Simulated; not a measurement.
# Relaxation around Pt on the B site in BP

Pt on the B site in BP, a crystal with space group F4̄3m: neutral, in a supercell of 54 atoms whose total spin moment was set to 1 μB. The atoms were relaxed with r²SCAN.

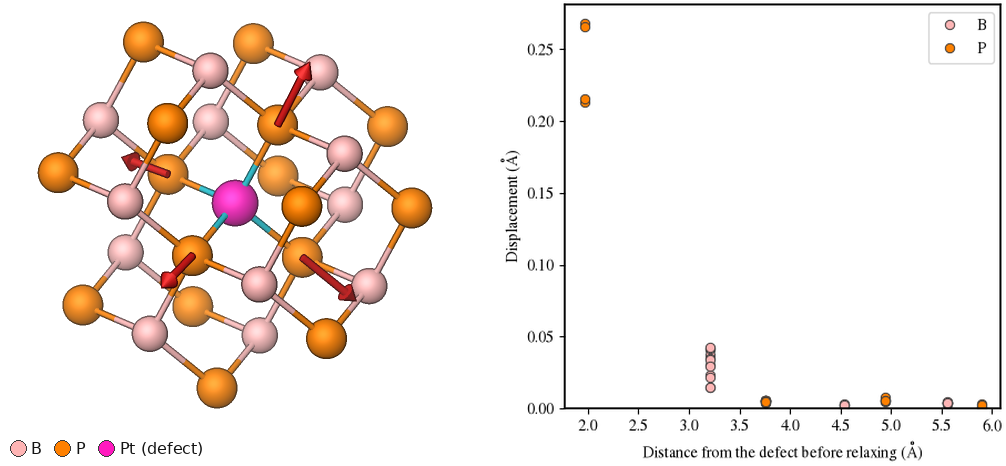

Left: the surroundings of the defect before relaxing, with arrows 6 times as long as the displacements. Right: how far each other atom moves.

The nearest neighbours of the Pt atom are four P. Their distance from it grows from 1.96 to 2.21 Å on average. The largest displacement of another atom is 0.27 Å; beyond 4.8 Å, half the shortest distance between a defect and its periodic image, no atom moves by more than 0.01 Å.

Run time: 7.2 min on 4 threads of Arm Neoverse V2, shared host (relaxation of atoms, r2SCAN, spin-polarised, B26P27Pt, 54 atoms, k-mesh 2×2×2, cutoff 500 eV).
